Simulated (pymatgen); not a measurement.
# Site occupancy in a powder pattern: Cd for Zn in EuZn

EuZn in the cubic space group Pm3̄m, with a = 3.808 Å. Kinematic patterns for X-rays of 0.3542 Å, with 5 %, 10 % and 50 % of the Zn atoms replaced at random by Cd. Each pattern is scaled to its strongest line.

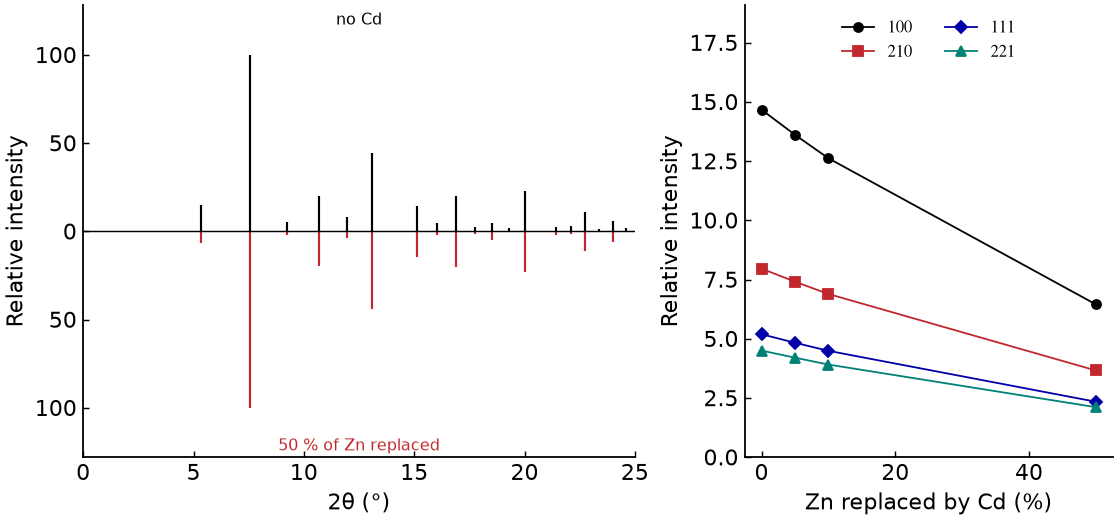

(100) at 5.33° changes most, from 15 % of the strongest line to 6 %. Cd has 48 electrons, Zn 30, so the site scatters X-rays more strongly, and lines in which it adds to or cancels the other atoms grow or fade. The cell was kept fixed, so the lines stay where they are; in a real solid solution the lattice constants would change too and shift them.

Unless a measurement is named, the values are calculated.

What the underlying runs cost (pymatgen, X-ray powder pattern, EuZn): 3 runs, 1.4 to 1.5 s each, on 1 thread of Arm Neoverse V1, shared host.
